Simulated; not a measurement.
# Single-point calculation, with input and output: Al4In3Sb9 (charge +2)

System: Al4In3Sb9 (defect cell, 16 atoms in the cell, total charge +2).
Method: DFT, revPBE, dispersion d3bj, plane waves, PAW, no spin polarisation.

The structure derives from a Materials Project entry.

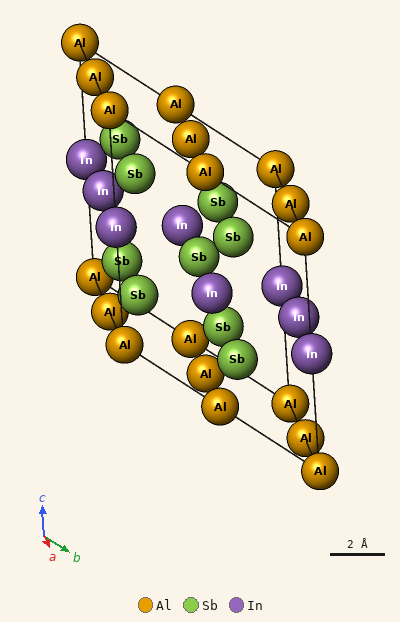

Figure 1. The structure as given in the input (spheres-only view of the cell of the calculation, seen at an oblique angle).

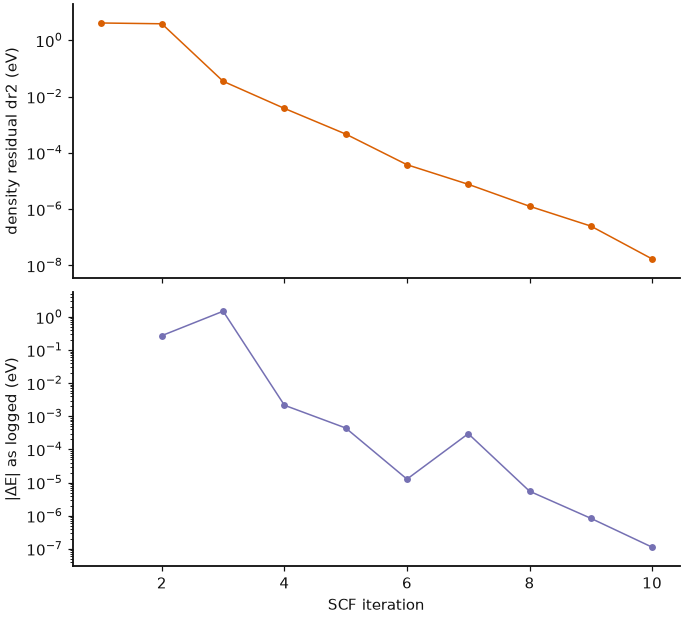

Figure 2. Convergence of the self-consistent field: density residual dr2 and size of the energy change against the SCF iteration. The residual falls at every step.

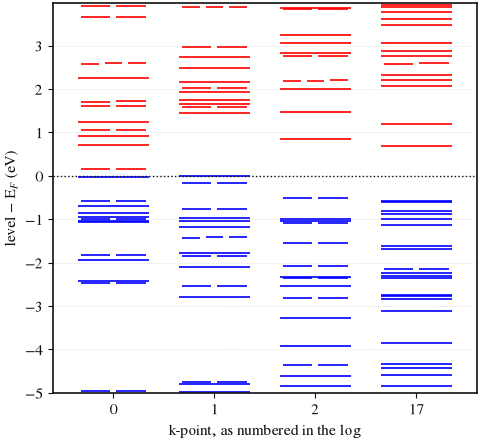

Figure 3. Kohn–Sham levels near the Fermi level (dotted) at the few k-points that the log prints; levels within 0.02 eV of each other stand side by side. The system is metallic on the full mesh.

The input that produced these results follows, with the program's output.

**Input**
```yaml
crystal:
  lattice:
    - [0.0, -9.076637343, 0.0]
    - [9.076637343, 0.0, 0.0]
    - [-4.5383186715, 4.5383186715, 6.4307108725]
  atoms:
    - { symbol: Al, position: [-0.0054963278, 0.0054963278, 0.0] }
    - { symbol: Al, position: [0.5054963278, 0.0054963278, 0.0] }
    - { symbol: Al, position: [-0.0054963278, 0.4945036722, 0.0] }
    - { symbol: Al, position: [0.5054963278, 0.4945036722, 0.0] }
    - { symbol: Sb, position: [0.5, 0.5, 0.5] }
    - { symbol: In, position: [-0.0097113852, 0.4902886148, 0.4805772297] }
    - { symbol: In, position: [0.5097113852, 0.0097113852, 0.5194227703] }
    - { symbol: In, position: [0.0, 0.0, 0.5] }
    - { symbol: Sb, position: [0.364920147, 0.6242121134, 0.229840294] }
    - { symbol: Sb, position: [0.8660075361, 0.6203022664, 0.2320150722] }
    - { symbol: Sb, position: [0.364920147, 0.1056281806, 0.229840294] }
    - { symbol: Sb, position: [0.8660075361, 0.1117128058, 0.2320150722] }
    - { symbol: Sb, position: [0.3757878866, 0.635079853, 0.770159706] }
    - { symbol: Sb, position: [0.8943718194, 0.635079853, 0.770159706] }
    - { symbol: Sb, position: [0.3796977336, 0.1339924639, 0.7679849278] }
    - { symbol: Sb, position: [0.8882871942, 0.1339924639, 0.7679849278] }
  host:
    lattice:
      - [4.5383186715, 0.0, 0.0]
      - [0.0, 4.5383186715, 0.0]
      - [0.0, 0.0, 6.4307108725]
    atoms:
      - { symbol: Al, position: [0.0, 0.0, 0.0] }
      - { symbol: In, position: [0.5, 0.5, 0.5] }
      - { symbol: Sb, position: [0.0, 0.5, 0.2323865338] }
      - { symbol: Sb, position: [0.5, 0.0, 0.7676134662] }
total_charge: 2
basis:
  xc_grid: 2
kpoints:
  mp_grid: { grid: [5, 5, 5], shift: [0.0, 0.0, 0.0] }
hamiltonian:
  xc: revpbe
  dispersion: d3bj
scf:
  occupations: { method: gaussian, width: 0.02 }
output:
  forces: true
  eigenvalues: true
```

Launched with:
```bash
dft run input.yaml --threads 4 --pin off --max-ram 10240MiB --backend cpu --events-out ev --progress --plain --runs-dir out
```

**What the program printed**
```
Engine: dft, x86_64-unknown-linux-gnu
Pseudopotentials: kind: paw
Pseudopotential: Al, paw, valence charge 3, recommended cutoff 420 eV (normal), Al.paw
Pseudopotential: Sb, paw, valence charge 15, recommended cutoff 420 eV (normal), Sb.paw
Pseudopotential: In, paw, valence charge 13, recommended cutoff 420 eV (normal), In.paw
Functional definition: revPBE
  parameter kappa = 1.245
  parameter beta = 0.06672455060314922
  exchange = pbe_x(kappa = kappa, mu = beta*pi^2/3)
  correlation = pbe_c(beta = beta)
Crystal: 16 atoms, lattice volume = 529.796 Å³
Basis set: ecut = 420 eV, 10417 PW (Γ), exchange–correlation on 128×128×128 points (8 copies of the dense FFT grid, shifted against one another)
Bands: 111, of which v1, the nominal top of the filled ones, is band 92 counted from 1 (91 counted from 0)
Symmetry: 8 space group operations
Space group: I-4m2 (ITA 119), of the structure as read, at distance tolerance 8.1e-5 Å
k-points: 18 of 125 (time reversal used)
Non-local potential: Al, projectors of the file, l = 0: 2, l = 1: 2, l = 2: 1
Non-local potential: Sb, projectors of the file, l = 0: 2, l = 1: 2, l = 2: 2, l = 3: 2
Non-local potential: In, projectors of the file, l = 0: 2, l = 1: 2, l = 2: 2, l = 3: 2
PAW form: soft (Blöchl's): semilocal exchange-correlation on the pseudo side does not see the compensation charge
PAW frozen core: Al, regenerated for the run's functional, and the local potential with it (the file was generated under x = pbe(κ = 0.804, μ = 0.2195149727645171), c = pbe(β = 0.06672455060314922))
PAW frozen core: Sb, regenerated for the run's functional, and the local potential with it (the file was generated under x = pbe(κ = 0.804, μ = 0.2195149727645171), c = pbe(β = 0.06672455060314922))
PAW frozen core: In, regenerated for the run's functional, and the local potential with it (the file was generated under x = pbe(κ = 0.804, μ = 0.2195149727645171), c = pbe(β = 0.06672455060314922))
PAW one-centre angular grid: Al, 110 points (default); XC on 64 Gauss nodes
PAW one-centre angular grid: Sb, 590 points (default); XC on 64 Gauss nodes
PAW one-centre angular grid: In, 590 points (default); XC on 64 Gauss nodes
Initial density: superposition of atomic densities (neutral atoms scaled as one to the charged cell's electrons: chi_scale 0, normalization atom), corrected by the library's trained network
Initial wavefunctions: pseudopotential atomic-orbital guess
Functional: x = revpbe(κ = 1.245, μ = 0.2195149727645171), c = pbe(β = 0.06672455060314922)
SCF iter   1: F=—  HF=-77412.229116 eV  |F-HF|=—  |Δ(HF+E_count)|=         —  Δρ=2.46e-2  dr2=4.11e0  ethr=1.77e-3  ⟨swp⟩=6.2  Hψ=7474  notcnv=0  defer=76
preconditioner: auto → LDOS  [insulator: Δε(μ)=0.042 eV  Ē_g=10.804 eV  σ=0.020 eV  W_gap=0.82  n_scr=112 (ndim 8)  ℏωp=15.6 eV  f_vac=0.061  D(μ)=2.65/eV (n_scr^D=8)  ε∞_Penn≈3.1  β→1.0]
SCF iter   2: F=—  HF=-77411.956061 eV  |F-HF|=—  |Δ(HF+E_count)|=   2.73e-1  Δρ=2.06e-2  dr2=3.85e0  ethr=1.77e-3  ⟨swp⟩=3.6  Hψ=4271  notcnv=0  defer=201
SCF iter   3: F=—  HF=-77410.464687 eV  |F-HF|=—  |Δ(HF+E_count)|=    1.49e0  Δρ=1.53e-3  dr2=3.48e-2  ethr=1.77e-3  ⟨swp⟩=3.7  Hψ=3613  notcnv=0  defer=209
SCF iter   4: F=—  HF=-77410.462523 eV  |F-HF|=—  |Δ(HF+E_count)|=   2.16e-3  Δρ=6.76e-4  dr2=3.78e-3  ethr=1.89e-5  ⟨swp⟩=3.4  Hψ=4020  notcnv=0  defer=211
SCF iter   5: F=—  HF=-77410.462080 eV  |F-HF|=—  |Δ(HF+E_count)|=   4.44e-4  Δρ=2.57e-4  dr2=4.64e-4  ethr=2.05e-6  ⟨swp⟩=2.0  Hψ=3422  notcnv=0  defer=211
SCF iter   6: F=—  HF=-77410.462067 eV  |F-HF|=—  |Δ(HF+E_count)|=   1.27e-5  Δρ=7.16e-5  dr2=3.77e-5  ethr=2.52e-7  ⟨swp⟩=2.0  Hψ=3443  notcnv=0  defer=211
SCF iter   7: F=—  HF=-77410.461768 eV  |F-HF|=—  |Δ(HF+E_count)|=   2.99e-4  Δρ=2.85e-5  dr2=7.59e-6  ethr=2.05e-8  ⟨swp⟩=2.0  Hψ=3078  notcnv=0  defer=211
SCF iter   8: F=—  HF=-77410.461773 eV  |F-HF|=—  |Δ(HF+E_count)|=   5.48e-6  Δρ=9.07e-6  dr2=1.26e-6  ethr=4.13e-9  ⟨swp⟩=2.0  Hψ=2994  notcnv=0  defer=211
SCF iter   9: F=—  HF=-77410.461774 eV  |F-HF|=—  |Δ(HF+E_count)|=   8.33e-7  Δρ=4.77e-6  dr2=2.49e-7  ethr=6.83e-10  ⟨swp⟩=2.2  Hψ=3006  notcnv=0  defer=211
SCF iter  10: F=-77410.461774 eV  HF=-77410.461774 eV  |F-HF|=1.01e-8  |Δ(HF+E_count)|=   1.12e-7  Δρ=1.49e-6  dr2=1.69e-8  ethr=5.43e-11  ⟨swp⟩=14.1  Hψ=10227  notcnv=0
SCF 1 converged in 10 iterations: F = -77410.461774 eV  dr2 = 1.69e-8
  greatest PAW one-centre occupation: 0.995 electrons in one spin orbital (limit 2), on the Sb atom at site 4 (counted from 0), in its partial waves of l = 2
SCF converged after 10 iterations
Free energy (F): -77410.461774 eV
Harris-Foulkes:  -77410.461774 eV  (|F-HF|=1.01e-8)
Internal energy: -77410.460858 eV  (E = F + TS)
E sigma→0 (E₀):  -77410.461316 eV
Entropy (-TS):   -0.000916 eV (-0.057 meV/atom)
Fermi energy:    6.229204 eV
--- Per-component energies (eV) ---
  E_band       = -2106.626913
  E_kinetic    = 2653.227518
  E_local      = -21870.239496  (includes V_loc(G=0)·N_el)
  E_nonlocal   = 4401.389339
  E_hartree    = 9673.139539
  E_xc         = -2028.325736
  E_vxc        = -1244.477132  (∫ρ·V_xc dr)
  E_paw        = -55604.492526  (= ΣΔE_a)
  E_vpaw       = -5392.806910  (= ΣTr[D̂ρ^β])
  E_aug_tail   = 0.000059  (compensation charges beyond the density's cutoff)
  E_ewald      = -14625.621711
  E_disp       = -9.563160  (pairwise vdW)
  E_core_change = 0.025317  (= ΣΔE_core)
  E_smearing   = -0.000916  (= −TS)
  E_closure    = 0.000000  (closes the sum)
  E_deformation_potential = 23.627398  (in the stress; not in F)
  Σ components = -77410.461774   (vs F -77410.461774, Δ=0.00e0)
--- Forces (eV/Å), atoms counted from 1 ---
  atom   1  Al    -0.00545073    -0.00545073     0.00000000
  atom   2  Al    -0.00545073     0.00545073    -0.00000000
  atom   3  Al     0.00545073    -0.00545073     0.00000000
  atom   4  Al     0.00545073     0.00545073    -0.00000000
  atom   5  Sb     0.00000000     0.00000000     0.00000000
  atom   6  In     0.00000000     0.00000000    -0.01234998
  atom   7  In     0.00000000     0.00000000     0.01234998
  atom   8  In     0.00000000     0.00000000     0.00000000
  atom   9  Sb    -0.01690505     0.00000000    -0.02874400
  atom  10  Sb     0.01377162     0.00000000    -0.03041897
  atom  11  Sb     0.01690505     0.00000000    -0.02874400
  atom  12  Sb    -0.01377162     0.00000000    -0.03041897
  atom  13  Sb    -0.00000000    -0.01690505     0.02874400
  atom  14  Sb    -0.00000000     0.01690505     0.02874400
  atom  15  Sb    -0.00000000     0.01377162     0.03041897
  atom  16  Sb    -0.00000000    -0.01377162     0.03041897
  max |Σ_I F_I| component: 6.59e-17 eV/Å
--- Band table (eV; the first three rows and the last of 18) ---
  k-point 0: bands = ["-23.1545", "-23.1515", "-23.1515", "-23.1400", "-23.1333", "-22.3799", "-22.3690", "-22.3675", "-22.3675", "-22.3344", "-22.3343", "-22.3342", "-22.3342", "-22.3279", "-22.3275", "-22.3275", "-22.3263", "-22.2210", "-22.2210", "-22.2208", "-22.2207", "-22.2206", "-22.2201", "-22.2201", "-22.2201", "-21.8071", "-21.8059", "-21.8051", "-21.8051", "-21.8002", "-21.7985", "-21.7979", "-21.7979", "-21.7853", "-21.7850", "-21.7850", "-21.7846", "-21.7812", "-21.7801", "-21.7801", "-21.7782", "-21.7705", "-21.7702", "-21.7700", "-21.7700", "-7.8768", "-7.8768", "-7.8710", "-7.8700", "-7.8700", "-7.8650", "-7.8010", "-7.7991", "-7.7979", "-7.7967", "-7.7682", "-7.7682", "-7.7568", "-7.7018", "-7.6916", "-4.5591", "-3.2757", "-2.8715", "-2.8098", "-2.8098", "-2.2271", "-2.2204", "-2.2204", "-1.6846", "0.9804", "1.0519", "1.0535", "1.0758", "1.2813", "1.2813", "3.7691", "3.7691", "3.8063", "4.2873", "4.3959", "4.3959", "5.1655", "5.1950", "5.2296", "5.2296", "5.2743", "5.3714", "5.5431", "5.6571", "5.6571", "6.2044", "6.3759", "6.3759", "6.9326", "7.1444", "7.2745", "7.2745", "7.4631", "7.8297", "7.8297", "7.9401", "7.9446", "8.4758", "8.8026", "8.8221", "8.8221", "9.9000", "9.9000", "10.1361", "10.1361", "10.2523"]
  k-point 1: bands = ["-23.1545", "-23.1515", "-23.1515", "-23.1400", "-23.1333", "-22.3794", "-22.3695", "-22.3675", "-22.3675", "-22.3346", "-22.3342", "-22.3342", "-22.3341", "-22.3285", "-22.3275", "-22.3275", "-22.3257", "-22.2209", "-22.2209", "-22.2208", "-22.2207", "-22.2206", "-22.2202", "-22.2201", "-22.2201", "-21.8070", "-21.8060", "-21.8051", "-21.8051", "-21.8001", "-21.7987", "-21.7979", "-21.7979", "-21.7852", "-21.7850", "-21.7850", "-21.7846", "-21.7810", "-21.7801", "-21.7801", "-21.7784", "-21.7705", "-21.7702", "-21.7700", "-21.7700", "-7.8766", "-7.8766", "-7.8713", "-7.8700", "-7.8700", "-7.8649", "-7.8012", "-7.7988", "-7.7979", "-7.7967", "-7.7682", "-7.7682", "-7.7569", "-7.7018", "-7.6916", "-4.4906", "-3.3245", "-2.9041", "-2.8301", "-2.8301", "-2.4944", "-2.2146", "-2.2146", "-1.4977", "1.0867", "1.1316", "1.2375", "1.4215", "1.4694", "1.4694", "3.4266", "3.6837", "3.6837", "4.1185", "4.3927", "4.3927", "4.4471", "4.8055", "4.8251", "4.8251", "5.0442", "5.1880", "5.2599", "5.4621", "5.4621", "6.0732", "6.0732", "6.2255", "7.6757", "7.8103", "7.8103", "7.8819", "7.9824", "8.1706", "8.2562", "8.2562", "8.3985", "8.7024", "8.9568", "9.1900", "9.1900", "10.1119", "10.1119", "10.1217", "10.3704", "10.3704"]
  k-point 2: bands = ["-23.1545", "-23.1515", "-23.1515", "-23.1400", "-23.1333", "-22.3784", "-22.3703", "-22.3674", "-22.3674", "-22.3348", "-22.3342", "-22.3342", "-22.3339", "-22.3291", "-22.3277", "-22.3277", "-22.3251", "-22.2209", "-22.2209", "-22.2208", "-22.2207", "-22.2206", "-22.2202", "-22.2202", "-22.2202", "-21.8068", "-21.8062", "-21.8051", "-21.8051", "-21.7996", "-21.7991", "-21.7979", "-21.7979", "-21.7851", "-21.7850", "-21.7850", "-21.7847", "-21.7806", "-21.7801", "-21.7801", "-21.7790", "-21.7705", "-21.7702", "-21.7700", "-21.7700", "-7.8764", "-7.8764", "-7.8718", "-7.8700", "-7.8700", "-7.8648", "-7.8016", "-7.7983", "-7.7978", "-7.7967", "-7.7682", "-7.7682", "-7.7570", "-7.7018", "-7.6916", "-4.3513", "-3.4235", "-2.9485", "-2.8623", "-2.8623", "-2.8194", "-2.2042", "-2.2042", "-1.2831", "1.1444", "1.3805", "1.6172", "1.8750", "1.8750", "2.3033", "2.9622", "3.4073", "3.4073", "3.6975", "3.8700", "3.8719", "3.9049", "4.1581", "4.1581", "4.6776", "4.6776", "5.1394", "5.1394", "5.1773", "5.2367", "5.7079", "5.7079", "7.0717", "7.7004", "8.2190", "8.4230", "8.4230", "8.4260", "8.9985", "8.9985", "9.0532", "9.2825", "9.4795", "10.0787", "10.0787", "10.1073", "10.2808", "10.5638", "10.7566", "10.7567", "10.7726"]
  k-point 17: bands = ["-23.1545", "-23.1515", "-23.1515", "-23.1400", "-23.1333", "-22.3785", "-22.3690", "-22.3687", "-22.3673", "-22.3356", "-22.3351", "-22.3336", "-22.3330", "-22.3289", "-22.3277", "-22.3266", "-22.3261", "-22.2209", "-22.2209", "-22.2208", "-22.2207", "-22.2206", "-22.2202", "-22.2202", "-22.2201", "-21.8064", "-21.8058", "-21.8058", "-21.8052", "-21.7994", "-21.7987", "-21.7984", "-21.7981", "-21.7853", "-21.7849", "-21.7848", "-21.7847", "-21.7811", "-21.7803", "-21.7796", "-21.7787", "-21.7703", "-21.7702", "-21.7702", "-21.7700", "-7.8768", "-7.8768", "-7.8703", "-7.8677", "-7.8670", "-7.8646", "-7.8000", "-7.7995", "-7.7972", "-7.7970", "-7.7688", "-7.7685", "-7.7625", "-7.7021", "-7.6920", "-4.3500", "-3.3874", "-2.9598", "-2.9176", "-2.8669", "-2.7961", "-2.2172", "-2.1977", "-1.2731", "1.1249", "1.3956", "1.6441", "1.8087", "1.8990", "2.3670", "3.1084", "3.3934", "3.4649", "3.4859", "3.8677", "3.9302", "3.9916", "4.0745", "4.0845", "4.5540", "4.6132", "5.0858", "5.2292", "5.3476", "5.4203", "5.6178", "5.6561", "6.9239", "7.4177", "8.3087", "8.4424", "8.5546", "8.8108", "8.8178", "8.9986", "9.1152", "9.2860", "9.6959", "9.8503", "9.9953", "10.1132", "10.1703", "10.3701", "10.6993", "10.8282", "10.8433"]
```

**Results in brief**

- outcome: converged
- electrons treated: 184
- free energy: −77410.4618 eV
- Fermi energy: 6.229 eV
- gap on the k-point mesh: none (metallic)
- largest force (length of the vector): 0.033 eV/Å
- hardware: 4 threads of Intel Xeon @ 2.50GHz (Skylake/Cascade Lake), 189 GiB of memory available, shared host
- wall time: 57 s (CPU time 3.6 min)
- peak memory: 1.9 GiB

Settings chosen away from the usual ones: hamiltonian.dispersion set to d3bj; hamiltonian.xc set to revpbe (from pbe); basis.ecutwfc removed.
